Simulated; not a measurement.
**CdSe: elastic-constant calculation**

System: CdSe (F-43m, 2 atoms in the cell).
Method: DFT, PBEsol, PAW with the program's default frozen-core files, scalar-relativistic; elastic constants from stresses of strained cells, no spin polarisation.

The structure derives from a Materials Project entry. It belongs to a series of runs on one base structure; here: ions clamped, PAW files.

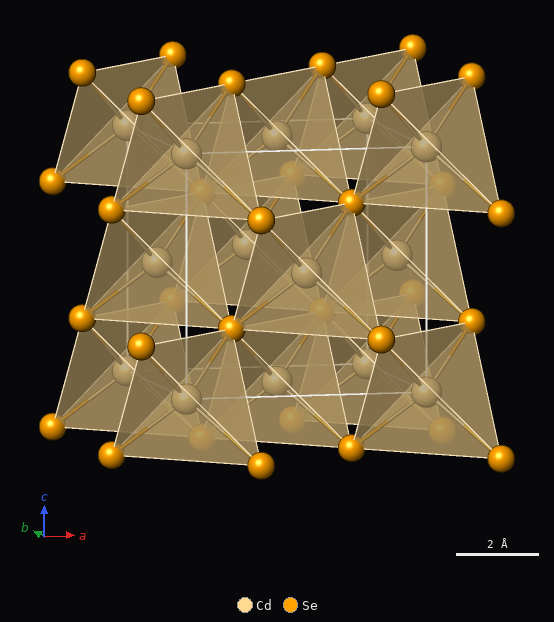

Figure 1. The structure (polyhedral view of the cell 4 times as large as that of the calculation, set on its symmetry axes, seen slightly off an axis; polyhedra are completed across the faces of the cell).

Input file:
```yaml
crystal:
  lattice:
    - [0.0, 3.04132097651, 3.04132097651]
    - [3.04132097651, 0.0, 3.04132097651]
    - [3.04132097651, 3.04132097651, 0.0]
  atoms:
    - { symbol: Cd, position: [0.0, 0.0, 0.0] }
    - { symbol: Se, position: [0.75, 0.75, 0.75] }
kpoints:
  mp_grid: { grid: [6, 6, 6] }
scf:
  occupations: { method: fixed }
hamiltonian:
  xc: pbesol
  pseudopotentials: { kind: paw }
elastic:
  mode: clamped_ion
  stencil: two_point
  amplitude: 0.008
```

Run as:
```bash
dft run input.yaml --threads 1 --pin off --max-ram 2560MiB --backend cpu --events-out ev --progress --plain --runs-dir out
```

Output:
```
Engine: dft, x86_64-unknown-linux-gnu
Pseudopotentials: kind: paw
Pseudopotential: Cd, paw, valence charge 20, recommended cutoff 420 eV (normal), Cd.paw
Pseudopotential: Se, paw, valence charge 16, recommended cutoff 420 eV (normal), Se.paw
Functional definition: PBEsol
  exchange = pbesol_x
  correlation = pbesol_c
Crystal: 2 atoms, lattice volume = 56.262 Å³
Basis set: ecut = 420 eV, 1067 PW (Γ)
Bands: 22, of which v1, the nominal top of the filled ones, is band 18 counted from 1 (17 counted from 0)
Symmetry: 24 space group operations
Space group: F-43m (ITA 216), of the structure as read, at distance tolerance 3.8e-5 Å
k-points: 16 of 216 (time reversal used)
Non-local potential: Cd, projectors of the file, l = 0: 3, l = 1: 2, l = 2: 2, l = 3: 1
Non-local potential: Se, projectors of the file, l = 0: 2, l = 1: 2, l = 2: 3, l = 3: 1
PAW form: soft (Blöchl's): semilocal exchange-correlation on the pseudo side does not see the compensation charge
PAW frozen core: Cd, regenerated for the run's functional, and the local potential with it (the file was generated under x = pbe(κ = 0.804, μ = 0.2195149727645171), c = pbe(β = 0.06672455060314922))
PAW frozen core: Se, regenerated for the run's functional, and the local potential with it (the file was generated under x = pbe(κ = 0.804, μ = 0.2195149727645171), c = pbe(β = 0.06672455060314922))
PAW one-centre angular grid: Cd, 590 points (default); XC on 64 Gauss nodes
PAW one-centre angular grid: Se, 590 points (default); XC on 64 Gauss nodes
Initial density: superposition of atomic densities (neutral atoms: chi_scale 0, normalization atom), corrected by the library's trained network
Initial wavefunctions: pseudopotential atomic-orbital guess
Functional: x = pbesol(κ = 0.804, μ = 0.12345679012345678), c = pbesol(β = 0.046)
SCF iter   1: F=—  HF=-13609.407923 eV  |F-HF|=—  |Δ(HF+E_count)|=         —  Δρ=4.23e-3  dr2=1.21e-2  ethr=1.77e-3  ⟨swp⟩=4.8  Hψ=1297  notcnv=0  defer=28
preconditioner: auto → none  [insulator: Δε(μ)=0.437 eV  Ē_g=12.012 eV  n_scr=14 (ndim 8)  ℏωp=21.0 eV  f_vac=0.202  ε∞_Penn≈4.1]
SCF iter   2: F=—  HF=-13609.404584 eV  |F-HF|=—  |Δ(HF+E_count)|=   3.34e-3  Δρ=1.04e-3  dr2=2.59e-4  ethr=3.35e-5  ⟨swp⟩=2.0  Hψ=661  notcnv=0  defer=27
SCF iter   3: F=—  HF=-13609.404619 eV  |F-HF|=—  |Δ(HF+E_count)|=   3.49e-5  Δρ=4.70e-4  dr2=6.89e-5  ethr=7.20e-7  ⟨swp⟩=2.0  Hψ=614  notcnv=0  defer=28
SCF iter   4: F=—  HF=-13609.404656 eV  |F-HF|=—  |Δ(HF+E_count)|=   3.70e-5  Δρ=2.08e-4  dr2=2.05e-5  ethr=1.91e-7  ⟨swp⟩=2.3  Hψ=437  notcnv=0  defer=5
SCF iter   5: F=—  HF=-13609.404663 eV  |F-HF|=—  |Δ(HF+E_count)|=   7.29e-6  Δρ=4.45e-5  dr2=7.77e-7  ethr=5.70e-8  ⟨swp⟩=2.1  Hψ=418  notcnv=0
SCF iter   6: F=—  HF=-13609.404653 eV  |F-HF|=—  |Δ(HF+E_count)|=   9.95e-6  Δρ=7.36e-6  dr2=2.93e-8  ethr=2.16e-9  ⟨swp⟩=2.0  Hψ=576  notcnv=0
SCF iter   7: F=—  HF=-13609.404653 eV  |F-HF|=—  |Δ(HF+E_count)|=   4.27e-8  Δρ=2.08e-6  dr2=1.55e-9  ethr=8.14e-11  ⟨swp⟩=2.0  Hψ=576  notcnv=0
SCF iter   8: F=—  HF=-13609.404653 eV  |F-HF|=—  |Δ(HF+E_count)|=  4.60e-10  Δρ=6.37e-7  dr2=1.42e-10  ethr=4.31e-12  ⟨swp⟩=2.0  Hψ=580  notcnv=0
SCF iter   9: F=—  HF=-13609.404653 eV  |F-HF|=—  |Δ(HF+E_count)|=  6.73e-11  Δρ=3.74e-8  dr2=4.72e-13  ethr=3.94e-13 (applied; sched 1.00e-12)  ⟨swp⟩=2.1  Hψ=579  notcnv=0
SCF iter  10: F=-13609.404653 eV  HF=-13609.404653 eV  |F-HF|=5.46e-12  |Δ(HF+E_count)|=  1.82e-12  Δρ=2.39e-9  dr2=1.81e-15  ethr=1.00e-12  ⟨swp⟩=5.8  Hψ=1556  notcnv=0
SCF 1 converged in 10 iterations: F = -13609.404653 eV  dr2 = 1.81e-15
  greatest PAW one-centre occupation: 1.000 electrons in one spin orbital (limit 2), on the Cd atom at site 0 (counted from 0), in its partial waves of l = 0
Crystal: 2 atoms, lattice volume = 55.812 Å³
Symmetry: 8 space group operations
k-points: 30 of 216 (time reversal used)
Initial density: handed on by an earlier stage of this run
Initial wavefunctions: those handed on with the density
iter 1 solved again at ethr=1.58e-7 eV; its pass at ethr=3.10e-3 eV (dr2=5.70e-5 eV) is discarded
SCF iter   1: F=—  HF=-13609.403972 eV  |F-HF|=—  |Δ(HF+E_count)|=         —  Δρ=3.31e-4  dr2=5.83e-5  ethr=1.58e-7  ⟨swp⟩=2.7  Hψ=3574  notcnv=0  defer=52
preconditioner: auto → none  [insulator: Δε(μ)=0.476 eV  Ē_g=12.089 eV  n_scr=14 (ndim 8)  ℏωp=21.1 eV  f_vac=0.193  ε∞_Penn≈4.0]
SCF iter   2: F=—  HF=-13609.403971 eV  |F-HF|=—  |Δ(HF+E_count)|=   8.54e-7  Δρ=1.76e-4  dr2=1.15e-5  ethr=1.58e-7  ⟨swp⟩=2.0  Hψ=825  notcnv=0  defer=43
SCF iter   3: F=—  HF=-13609.403961 eV  |F-HF|=—  |Δ(HF+E_count)|=   1.06e-5  Δρ=6.54e-5  dr2=2.23e-6  ethr=3.19e-8  ⟨swp⟩=2.1  Hψ=932  notcnv=0  defer=1
SCF iter   4: F=—  HF=-13609.403963 eV  |F-HF|=—  |Δ(HF+E_count)|=   2.69e-6  Δρ=9.63e-6  dr2=3.23e-8  ethr=6.19e-9  ⟨swp⟩=2.0  Hψ=930  notcnv=0  defer=1
SCF iter   5: F=—  HF=-13609.403963 eV  |F-HF|=—  |Δ(HF+E_count)|=   1.35e-8  Δρ=2.79e-6  dr2=2.65e-9  ethr=8.96e-11  ⟨swp⟩=2.0  Hψ=1170  notcnv=0  defer=1
SCF iter   6: F=—  HF=-13609.403963 eV  |F-HF|=—  |Δ(HF+E_count)|=  7.89e-10  Δρ=6.23e-7  dr2=1.09e-10  ethr=7.37e-12  ⟨swp⟩=2.0  Hψ=1176  notcnv=0  defer=1
SCF iter   7: F=—  HF=-13609.403963 eV  |F-HF|=—  |Δ(HF+E_count)|=  1.13e-10  Δρ=1.42e-7  dr2=5.49e-12  ethr=3.02e-13 (applied; sched 1.00e-12)  ⟨swp⟩=2.0  Hψ=1080  notcnv=0  defer=1
SCF iter   8: F=-13609.403963 eV  HF=-13609.403963 eV  |F-HF|=0.00e0  |Δ(HF+E_count)|=  3.64e-12  Δρ=1.46e-8  dr2=9.42e-14  ethr=1.00e-12  ⟨swp⟩=3.0  Hψ=2706  notcnv=0
SCF 2 converged in 8 iterations: F = -13609.403963 eV  dr2 = 9.42e-14
Crystal: 2 atoms, lattice volume = 56.712 Å³
Basis set: ecut = 420 eV, 1091 PW (Γ)
iter 1 solved again at ethr=2.35e-9 eV; its pass at ethr=3.10e-3 eV (dr2=8.46e-7 eV) is discarded
SCF iter   1: F=—  HF=-13609.403273 eV  |F-HF|=—  |Δ(HF+E_count)|=         —  Δρ=2.46e-4  dr2=8.44e-7  ethr=2.35e-9  ⟨swp⟩=2.1  Hψ=3022  notcnv=0  defer=36
preconditioner: auto → none  [insulator: Δε(μ)=0.455 eV  Ē_g=12.016 eV  n_scr=14 (ndim 8)  ℏωp=20.9 eV  f_vac=0.198  ε∞_Penn≈4.0]
SCF iter   2: F=—  HF=-13609.403763 eV  |F-HF|=—  |Δ(HF+E_count)|=   4.90e-4  Δρ=1.23e-4  dr2=2.25e-7  ethr=2.34e-9  ⟨swp⟩=2.2  Hψ=974  notcnv=0  defer=50
SCF iter   3: F=—  HF=-13609.403910 eV  |F-HF|=—  |Δ(HF+E_count)|=   1.47e-4  Δρ=3.17e-5  dr2=3.06e-8  ethr=6.24e-10  ⟨swp⟩=2.1  Hψ=932  notcnv=0  defer=54
SCF iter   4: F=—  HF=-13609.403919 eV  |F-HF|=—  |Δ(HF+E_count)|=   9.43e-6  Δρ=4.05e-6  dr2=2.03e-9  ethr=8.51e-11  ⟨swp⟩=2.0  Hψ=1080  notcnv=0  defer=54
SCF iter   5: F=—  HF=-13609.403920 eV  |F-HF|=—  |Δ(HF+E_count)|=   1.21e-7  Δρ=1.10e-6  dr2=4.63e-10  ethr=5.64e-12  ⟨swp⟩=2.0  Hψ=1200  notcnv=0  defer=54
SCF iter   6: F=—  HF=-13609.403920 eV  |F-HF|=—  |Δ(HF+E_count)|=   2.39e-9  Δρ=2.07e-7  dr2=2.00e-11  ethr=1.29e-12  ⟨swp⟩=2.0  Hψ=896  notcnv=0  defer=54
SCF iter   7: F=—  HF=-13609.403920 eV  |F-HF|=—  |Δ(HF+E_count)|=  1.71e-10  Δρ=5.71e-8  dr2=2.90e-12  ethr=5.56e-14 (applied; sched 1.00e-12)  ⟨swp⟩=2.0  Hψ=913  notcnv=0  defer=54
SCF iter   8: F=—  HF=-13609.403920 eV  |F-HF|=—  |Δ(HF+E_count)|=  7.28e-12  Δρ=1.35e-8  dr2=2.30e-13  ethr=8.05e-15 (applied; sched 1.00e-12)  ⟨swp⟩=2.0  Hψ=907  notcnv=0  defer=54
SCF iter   9: F=-13609.403920 eV  HF=-13609.403920 eV  |F-HF|=5.46e-12  |Δ(HF+E_count)|=    0.00e0  Δρ=7.93e-10  dr2=8.30e-16  ethr=1.00e-12  ⟨swp⟩=4.0  Hψ=1949  notcnv=0
SCF 3 converged in 9 iterations: F = -13609.403920 eV  dr2 = 8.30e-16
Crystal: 2 atoms, lattice volume = 56.261 Å³
Basis set: ecut = 420 eV, 1075 PW (Γ)
Symmetry: 4 space group operations
k-points: 46 of 216 (time reversal used)
iter 1 solved again at ethr=1.43e-7 eV; its pass at ethr=3.10e-3 eV (dr2=5.16e-5 eV) is discarded
SCF iter   1: F=—  HF=-13609.404123 eV  |F-HF|=—  |Δ(HF+E_count)|=         —  Δρ=2.43e-4  dr2=3.10e-5  ethr=1.43e-7  ⟨swp⟩=2.7  Hψ=5068  notcnv=0  defer=90
preconditioner: auto → none  [insulator: Δε(μ)=0.468 eV  Ē_g=12.051 eV  n_scr=14 (ndim 8)  ℏωp=21.0 eV  f_vac=0.196  ε∞_Penn≈4.0]
SCF iter   2: F=—  HF=-13609.404161 eV  |F-HF|=—  |Δ(HF+E_count)|=   3.82e-5  Δρ=1.03e-4  dr2=2.35e-6  ethr=8.62e-8  ⟨swp⟩=2.0  Hψ=1386  notcnv=0  defer=45
SCF iter   3: F=—  HF=-13609.404156 eV  |F-HF|=—  |Δ(HF+E_count)|=   5.80e-6  Δρ=3.00e-5  dr2=1.97e-7  ethr=6.54e-9  ⟨swp⟩=2.2  Hψ=1453  notcnv=0  defer=3
SCF iter   4: F=—  HF=-13609.404157 eV  |F-HF|=—  |Δ(HF+E_count)|=   1.57e-6  Δρ=3.81e-6  dr2=3.42e-9  ethr=5.48e-10  ⟨swp⟩=2.0  Hψ=1426  notcnv=0  defer=3
SCF iter   5: F=—  HF=-13609.404157 eV  |F-HF|=—  |Δ(HF+E_count)|=   1.89e-8  Δρ=7.81e-7  dr2=4.47e-10  ethr=9.50e-12  ⟨swp⟩=2.1  Hψ=1774  notcnv=0  defer=3
SCF iter   6: F=—  HF=-13609.404157 eV  |F-HF|=—  |Δ(HF+E_count)|=  1.15e-10  Δρ=2.38e-7  dr2=2.59e-11  ethr=1.24e-12  ⟨swp⟩=2.0  Hψ=1656  notcnv=0  defer=3
SCF iter   7: F=—  HF=-13609.404157 eV  |F-HF|=—  |Δ(HF+E_count)|=  1.82e-12  Δρ=9.91e-8  dr2=4.53e-12  ethr=7.19e-14 (applied; sched 1.00e-12)  ⟨swp⟩=3.0  Hψ=1840  notcnv=0  defer=3
SCF iter   8: F=—  HF=-13609.404157 eV  |F-HF|=—  |Δ(HF+E_count)|=  3.64e-12  Δρ=1.71e-8  dr2=1.20e-13  ethr=1.26e-14 (applied; sched 1.00e-12)  ⟨swp⟩=2.0  Hψ=1380  notcnv=0  defer=3
SCF iter   9: F=-13609.404157 eV  HF=-13609.404157 eV  |F-HF|=1.82e-12  |Δ(HF+E_count)|=  3.64e-12  Δρ=3.62e-9  dr2=5.50e-15  ethr=1.00e-12  ⟨swp⟩=4.0  Hψ=3123  notcnv=0
SCF 4 converged in 9 iterations: F = -13609.404157 eV  dr2 = 5.50e-15
iter 1 solved again at ethr=6.66e-10 eV; its pass at ethr=3.10e-3 eV (dr2=2.40e-7 eV) is discarded
SCF iter   1: F=—  HF=-13609.403952 eV  |F-HF|=—  |Δ(HF+E_count)|=         —  Δρ=1.35e-4  dr2=2.42e-7  ethr=6.66e-10  ⟨swp⟩=2.0  Hψ=4671  notcnv=0  defer=53
preconditioner: auto → none  [insulator: Δε(μ)=0.467 eV  Ē_g=12.051 eV  n_scr=14 (ndim 8)  ℏωp=21.0 eV  f_vac=0.196  ε∞_Penn≈4.0]
SCF iter   2: F=—  HF=-13609.404108 eV  |F-HF|=—  |Δ(HF+E_count)|=   1.57e-4  Δρ=6.74e-5  dr2=6.09e-8  ethr=6.66e-10  ⟨swp⟩=2.0  Hψ=1401  notcnv=0  defer=55
SCF iter   3: F=—  HF=-13609.404156 eV  |F-HF|=—  |Δ(HF+E_count)|=   4.70e-5  Δρ=1.36e-5  dr2=1.41e-8  ethr=1.69e-10  ⟨swp⟩=2.0  Hψ=1426  notcnv=0  defer=55
SCF iter   4: F=—  HF=-13609.404157 eV  |F-HF|=—  |Δ(HF+E_count)|=   1.79e-6  Δρ=1.27e-6  dr2=3.78e-10  ethr=3.91e-11  ⟨swp⟩=2.2  Hψ=1490  notcnv=0  defer=55
SCF iter   5: F=—  HF=-13609.404157 eV  |F-HF|=—  |Δ(HF+E_count)|=   7.56e-9  Δρ=3.28e-7  dr2=3.58e-11  ethr=1.05e-12  ⟨swp⟩=2.0  Hψ=1840  notcnv=0  defer=55
SCF iter   6: F=—  HF=-13609.404157 eV  |F-HF|=—  |Δ(HF+E_count)|=  3.60e-10  Δρ=1.01e-7  dr2=4.90e-12  ethr=9.94e-14 (applied; sched 1.00e-12)  ⟨swp⟩=2.0  Hψ=1348  notcnv=0  defer=55
SCF iter   7: F=—  HF=-13609.404157 eV  |F-HF|=—  |Δ(HF+E_count)|=  4.55e-11  Δρ=2.92e-8  dr2=8.22e-13  ethr=1.36e-14 (applied; sched 1.00e-12)  ⟨swp⟩=2.0  Hψ=1411  notcnv=0  defer=55
SCF iter   8: F=-13609.404157 eV  HF=-13609.404157 eV  |F-HF|=3.64e-12  |Δ(HF+E_count)|=  3.64e-12  Δρ=8.21e-9  dr2=8.79e-14  ethr=1.00e-12  ⟨swp⟩=2.5  Hψ=3452  notcnv=0
SCF 5 converged in 8 iterations: F = -13609.404157 eV  dr2 = 8.79e-14
SCF converged after 10 iterations
Free energy (F): -13609.404653 eV
Harris-Foulkes:  -13609.404653 eV  (|F-HF|=5.46e-12)
Internal energy: -13609.404653 eV  (E = F + TS)
E sigma→0 (E₀):  -13609.404653 eV
Fermi energy:    7.345317 eV
--- Per-component energies (eV) ---
  E_band       = -894.727314
  E_kinetic    = 623.545976
  E_local      = -6379.110777  (includes V_loc(G=0)·N_el)
  E_nonlocal   = -556.059956
  E_hartree    = 3028.823357
  E_xc         = -278.535141
  E_vxc        = -318.804979  (∫ρ·V_xc dr)
  E_paw        = -5881.834569  (= ΣΔE_a)
  E_vpaw       = -321.943701  (= ΣTr[D̂ρ^β])
  E_aug_tail   = -0.000594  (compensation charges beyond the density's cutoff)
  E_ewald      = -4167.583359
  E_core_change = 1.350410  (= ΣΔE_core)
  E_smearing   = -0.000000  (= −TS)
  E_closure    = 0.000000  (closes the sum)
  Σ components = -13609.404653   (vs F -13609.404653, Δ=0.00e0)
--- Forces (eV/Å), atoms counted from 1 ---
  atom   1  Cd    -0.00000000     0.00000000    -0.00000000
  atom   2  Se     0.00000000    -0.00000000    -0.00000000
  max |Σ_I F_I| component: 6.94e-17 eV/Å
--- Stress (GPa, compression-positive) ---
       -0.010596       0.000000      -0.000000
        0.000000      -0.010596       0.000000
       -0.000000       0.000000      -0.010596
  P = ⅓ Tr σ = -0.0106 GPa (-0.106 kbar)
--- Band table (eV; the first three rows and the last of 16) ---
  k-point 0: bands = ["-94.1615", "-55.2609", "-55.2609", "-55.2609", "-39.3773", "-39.3773", "-39.3773", "-39.3738", "-39.3738", "-5.2761", "-0.5657", "-0.5657", "-0.5657", "-0.1849", "-0.1849", "7.3453", "7.3453", "7.3453", "7.8234", "13.2104", "13.2104", "13.2104"]
  k-point 1: bands = ["-94.1615", "-55.2610", "-55.2609", "-55.2609", "-39.3774", "-39.3773", "-39.3773", "-39.3738", "-39.3738", "-5.1823", "-0.5365", "-0.5365", "-0.4792", "-0.1859", "-0.1859", "5.6021", "7.1327", "7.1327", "9.1647", "12.9490", "13.5359", "13.5359"]
  k-point 2: bands = ["-94.1615", "-55.2612", "-55.2610", "-55.2610", "-39.3774", "-39.3773", "-39.3773", "-39.3738", "-39.3738", "-4.9915", "-0.4879", "-0.4879", "-0.1779", "-0.1751", "-0.1751", "3.7825", "6.7577", "6.7577", "9.6527", "13.7825", "13.7825", "13.7845"]
  k-point 15: bands = ["-94.1615", "-55.2612", "-55.2611", "-55.2611", "-39.3774", "-39.3773", "-39.3773", "-39.3738", "-39.3738", "-4.7756", "-0.3782", "-0.3554", "-0.2502", "-0.1574", "0.2693", "3.2912", "5.1795", "5.1859", "11.5939", "11.9208", "14.8184", "15.2578"]
--- Elastic constants: 2 strain directions × 2 members + reference (group order 24) ---
  dense FFT box of the reference and of every strained cell: 30×30×30
  strains applied: 11, 23; error gains: componentwise 1.00 (the most a stress slope's error grows in a printed constant), spectral 1.73 (1 for all six strains in a standard setting)
  C = ∂σ_k/∂η_j (tension-positive GPa; Voigt order 11 22 33 23 13 12):
        63.872     46.147     46.147      0.000      0.000      0.000
        46.147     63.872     46.147      0.000      0.000      0.000
        46.147     46.147     63.872      0.000      0.000     -0.000
        -0.000      0.000      0.000     44.720      0.000      0.000
        -0.000     -0.000      0.000     -0.000     44.720      0.000
         0.000     -0.000      0.000      0.000      0.000     44.720
  reference stress σ⁰ (GPa):      0.011      0.011      0.011     -0.000      0.000     -0.000
  C* (energy form; C + prestress term) asymmetry max|C*_kj − C*_jk| = 1.421e-14 GPa — a small one proves nothing (zero by symmetry where the batch's group is 432, −43m or m−3m); a large one is finite-difference/SCF noise where every solve meets its electron count
  moduli (Voigt/Reuss/Hill, GPa): K = 52.06/52.06/52.06   G = 30.38/17.08/23.73   E = 61.79   ν = 0.302
  mechanically stable: yes (min eigenvalue of sym C = 17.72 GPa)
  strain η (Voigt 11):  stress-route row diagonal C_11 = 63.87 GPa, energy-path curvature d²(F+E_count+ΔE)/dδ²/Ω₀ = 63.85 GPa
         δ    σ_11 (GPa)             F (eV)   n_scf  n_hpsi   n_pw
    -8.000e-3      -0.5046      -13609.4039635       8   12699   1106
     8.000e-3       0.5173      -13609.4039196       9   12173   1123
  strain η (Voigt 23):  stress-route row diagonal C_44 = 44.72 GPa, energy-path curvature d²(F+E_count+ΔE)/dδ²/Ω₀ = 44.70 GPa
         δ    σ_23 (GPa)             F (eV)   n_scf  n_hpsi   n_pw
    -8.000e-3      -0.3578      -13609.4041572       9   19559   1116
     8.000e-3       0.3577      -13609.4041573       8   17490   1116
```

File elastic.tsv:
```
# convention: tension-positive GPa; Voigt order 11 22 33 23 13 12; engineering shear strains; stresses and constants hold the Pulay correction, whose part of sigma0, of c and of each member's stress the lines and columns named pulay_correction_..._gpa give (of
# sigma0_gpa = 1.0595627094e-2 1.0595627094e-2 1.0595627094e-2 -7.8747780224e-16 1.2738611507e-16 -1.5054722690e-16
# pulay_correction_sigma0_gpa = -2.5243369960e-2 -2.5243369960e-2 -2.5243369960e-2 1.2722778715e-20 4.2409262385e-21 -4.2409262385e-21
# c_energy_asymmetry_gpa = 1.4210854715e-14
# group_order = 24
# error_gain_componentwise = 1.0000000000e0	error_gain_spectral = 1.7320508076e0
# k_voigt_gpa = 5.2055335960e1	k_reuss_gpa = 5.2055335960e1	k_hill_gpa = 5.2055335960e1
# g_voigt_gpa = 3.0376970132e1	g_reuss_gpa = 1.7079118395e1	g_hill_gpa = 2.3728044264e1
# youngs_gpa = 6.1794938242e1	poisson = 3.0214984336e-1
# min_eigenvalue_gpa = 1.7724914430e1	stable = true
# k	c_k1_gpa	c_k2_gpa	c_k3_gpa	c_k4_gpa	c_k5_gpa	c_k6_gpa	c_energy_k1_gpa	c_energy_k2_gpa	c_energy_k3_gpa	c_energy_k4_gpa	c_energy_k5_gpa	c_energy_k6_gpa	pulay_correction_c_k1_gpa	pulay_correction_c_k2_gpa	pulay_correction_c_k3_gpa	pulay_correction_c_k4_gpa	pu
```

Key numbers:

```tsv
quantity	value
outcome	converged
space group (tolerance 0.01 Å)	F-43m (216)
electrons treated	36
free energy	−13609.4047 eV
Fermi energy	7.345 eV
gap on the k-point mesh	0.48 eV
pressure	−0.01 GPa
largest force (length of the vector)	under 0.001 eV/Å
hardware	1 thread of Intel Xeon (Sapphire Rapids), 16 GiB of memory available, shared host
wall time	12 s
peak memory	0.43 GiB
```
